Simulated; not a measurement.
Na: single-point calculation

Na (Im-3m, 1 atom in the cell), computed with DFT PBE, scalar-relativistic, plane waves, PAW, no spin polarisation.

The structure derives from a Materials Project entry. It belongs to a series of runs on one base structure; here: as before, with the keys of group typo set back to the reference's. Figures and captions count atoms from 1; the log counts them from 0 in places.

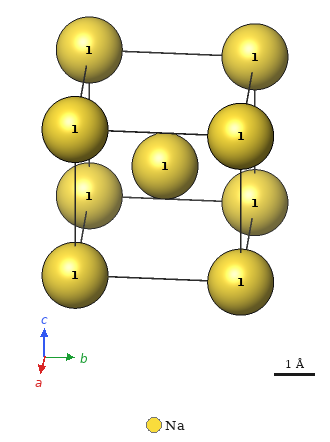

**Figure 1.** The structure as given in the input (spheres-only view of the cell 2 times as large as that of the calculation, set on its symmetry axes, seen at an oblique angle; atoms are numbered from 1 in the order of the input).

### Key numbers

| quantity | value |
| --- | --- |
| outcome | converged |
| space group (tolerance 0.01 Å) | Im-3m (229) |
| electrons treated | 9 |
| free energy | −1486.5604 eV |
| Fermi energy | 2.121 eV |
| gap on the k-point mesh | none (metallic) |
| pressure | −0.42 GPa |
| largest force (length of the vector) | under 0.001 eV/Å |
| hardware | 1 thread of an x86-64 CPU, shared host |
| wall time | 0.77 s |
| peak memory | 0.26 GiB |

### Input file
```yaml
crystal:
  lattice:
    - [-2.1040267987, 2.1040267987, 2.1040267987]
    - [2.1040267987, -2.1040267987, 2.1040267987]
    - [2.1040267987, 2.1040267987, -2.1040267987]
  atoms:
    - { symbol: Na, position: [0.0, 0.0, 0.0] }
basis:
  ecutwfc: 420
kpoints:
  mp_grid: { kspacing: 0.93 }
hamiltonian:
  xc: pbe
scf:
  occupations: { method: gaussian, width: 0.1 }
  max_iter: 61
output:
  forces: true
  stress: true
  eigenvalues: true
```

Command:
```bash
dft run input.yaml --threads 1 --pin off --max-ram 1331MiB --backend cpu --events-out ev --progress --plain --runs-dir out
```

### What the program printed
```
Engine: dft, x86_64-unknown-linux-gnu
Pseudopotentials: kind: paw
Pseudopotential: Na, paw, valence charge 9, recommended cutoff 420 eV (normal), Na.paw
Functional definition: PBE
  parameter kappa = 0.804
  parameter beta = 0.06672455060314922
  exchange = pbe_x(kappa = kappa, mu = beta*pi^2/3)
  correlation = pbe_c(beta = beta)
Crystal: 1 atoms, lattice volume = 37.258 Å³
Basis set: ecut = 420 eV, 683 PW (Γ), exchange–correlation on 50×50×50 points (8 copies of the dense FFT grid, shifted against one another)
Bands: 9, of which v1, the nominal top of the filled ones, is band 5 counted from 1 (4 counted from 0)
Symmetry: 48 space group operations
Space group: Im-3m (ITA 229), of the structure as read, at distance tolerance 3.3e-5 Å
k-points: 4 of 27
Non-local potential: Na, projectors of the file, l = 0: 3, l = 1: 2, l = 2: 1
PAW form: soft (Blöchl's): semilocal exchange-correlation on the pseudo side does not see the compensation charge
PAW one-centre angular grid: Na, 110 points (default); XC on 64 Gauss nodes
Initial density: superposition of atomic densities (neutral atoms: chi_scale 0, normalization atom), corrected by the library's trained network
Initial wavefunctions: pseudopotential atomic-orbital guess
Functional: x = pbe(κ = 0.804, μ = 0.2195149727645171), c = pbe(β = 0.06672455060314922)
SCF iter   1: F=—  HF=-1486.560539 eV  |F-HF|=—  |Δ(HF+E_count)|=         —  Δρ=4.39e-4  dr2=3.20e-5  ethr=1.77e-3  ⟨swp⟩=5.0  Hψ=216  notcnv=0
preconditioner: auto → none  [insulator: Δε(μ)=1.849 eV  Ē_g=8.065 eV  σ=0.100 eV  W_gap=0.92  n_scr=12 (ndim 8)  ℏωp=6.1 eV  f_vac=0.000  D(μ)=0.96/eV (n_scr^D=12)  ε∞_Penn≈1.6]
SCF iter   2: F=—  HF=-1486.560415 eV  |F-HF|=—  |Δ(HF+E_count)|=   1.24e-4  Δρ=1.57e-4  dr2=3.72e-6  ethr=3.55e-7  ⟨swp⟩=2.2  Hψ=88  notcnv=0
SCF iter   3: F=—  HF=-1486.560425 eV  |F-HF|=—  |Δ(HF+E_count)|=   9.88e-6  Δρ=4.31e-5  dr2=3.76e-7  ethr=4.14e-8  ⟨swp⟩=2.0  Hψ=48  notcnv=0
iter 4 did not close the SCF: its close was put off for the readings that it lacked (scf_convergence_deferred on its scf_iter line)
SCF iter   4: F=-1486.560428 eV  HF=-1486.560428 eV  |F-HF|=1.29e-7  |Δ(HF+E_count)|=   3.44e-6  Δρ=2.38e-5  dr2=8.28e-8  ethr=4.18e-9  ⟨swp⟩=2.0  Hψ=54  notcnv=0
iter 5 did not close the SCF: its close was put off for the readings that it lacked (scf_convergence_deferred on its scf_iter line)
SCF iter   5: F=-1486.560428 eV  HF=-1486.560428 eV  |F-HF|=3.99e-9  |Δ(HF+E_count)|=   7.53e-8  Δρ=4.39e-6  dr2=2.62e-9  ethr=9.20e-10  ⟨swp⟩=2.0  Hψ=51  notcnv=0
SCF iter   6: F=-1486.560428 eV  HF=-1486.560428 eV  |F-HF|=4.09e-11  |Δ(HF+E_count)|=   2.29e-9  Δρ=4.42e-7  dr2=2.63e-11  ethr=2.91e-11  ⟨swp⟩=2.2  Hψ=120  notcnv=0
SCF 1 converged in 6 iterations: F = -1486.560428 eV  dr2 = 2.63e-11
  greatest PAW one-centre occupation: 0.999 electrons in one spin orbital (limit 2), on the Na atom at site 0 (counted from 0), in its partial waves of l = 0
```

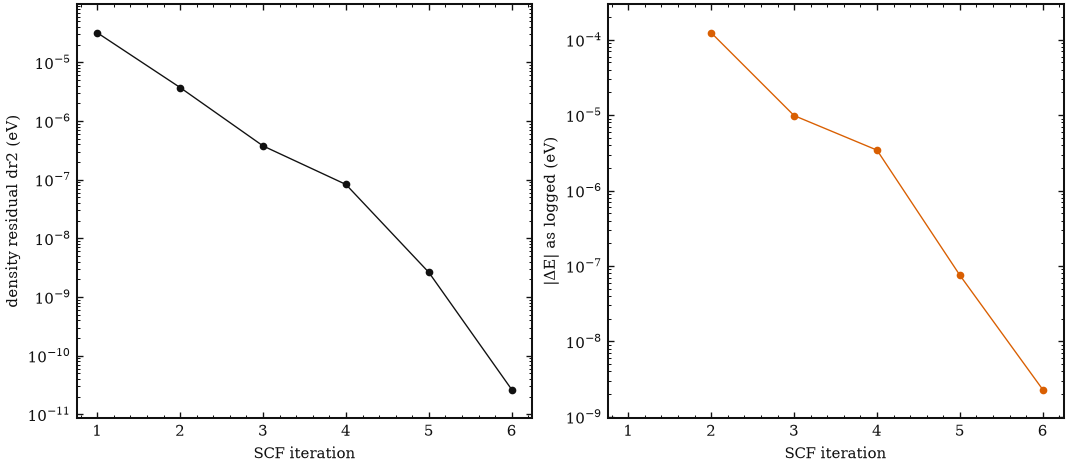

**Figure 2.** Convergence of the self-consistent field: density residual dr2 and size of the energy change against the SCF iteration. The residual falls at every step.

```
SCF converged after 6 iterations
Free energy (F): -1486.560428 eV
Harris-Foulkes:  -1486.560428 eV  (|F-HF|=4.09e-11)
Internal energy: -1486.555610 eV  (E = F + TS)
E sigma→0 (E₀):  -1486.558019 eV
Entropy (-TS):   -0.004818 eV (-4.818 meV/atom)
Fermi energy:    2.121194 eV
--- Per-component energies (eV) ---
  E_band       = -241.462249
  E_kinetic    = 120.016029
  E_local      = -1444.231609  (includes V_loc(G=0)·N_el)
  E_nonlocal   = 115.102786
  E_hartree    = 528.424891
  E_xc         = -38.345751
  E_vxc        = -49.268740  (∫ρ·V_xc dr)
  E_paw        = -263.167913  (= ΣΔE_a)
  E_vpaw       = -39.930299  (= ΣTr[D̂ρ^β])
  E_aug_tail   = -0.000035  (compensation charges beyond the density's cutoff)
  E_ewald      = -504.354007
  E_smearing   = -0.004818  (= −TS)
  E_closure    = 0.000000  (closes the sum)
  Σ components = -1486.560428   (vs F -1486.560428, Δ=0.00e0)
--- Forces (eV/Å), atoms counted from 1 ---
  atom   1  Na     0.00000000     0.00000000     0.00000000
  max |Σ_I F_I| component: 1.44e-32 eV/Å
--- Stress (GPa, compression-positive) ---
       -0.419875       0.000000       0.000000
       -0.000000      -0.419875      -0.000000
       -0.000000      -0.000000      -0.419875
  P = ⅓ Tr σ = -0.4199 GPa (-4.199 kbar)
--- Band table (eV) ---
  k-point 0: bands = ["-51.2809", "-23.1853", "-23.1853", "-23.1853", "-1.5450", "13.4170", "13.4170", "13.4170", "14.4157"]
  k-point 1: bands = ["-51.2794", "-23.2116", "-23.1942", "-23.1852", "0.3699", "5.8581", "10.3674", "11.1963", "11.3645"]
  k-point 2: bands = ["-51.2787", "-23.2093", "-23.2093", "-23.1897", "3.7735", "3.7735", "4.7398", "9.6652", "14.4143"]
  k-point 3: bands = ["-51.2782", "-23.2083", "-23.2040", "-23.2040", "2.2190", "7.1725", "7.4154", "7.4154", "9.1040"]
```

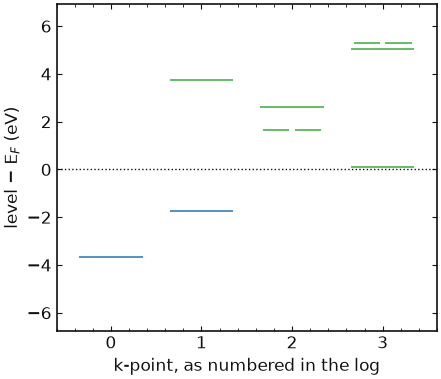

**Figure 3.** Kohn–Sham levels near the Fermi level (dotted) at the few k-points that the log prints; levels within 0.02 eV of each other stand side by side. The system is metallic on the full mesh.
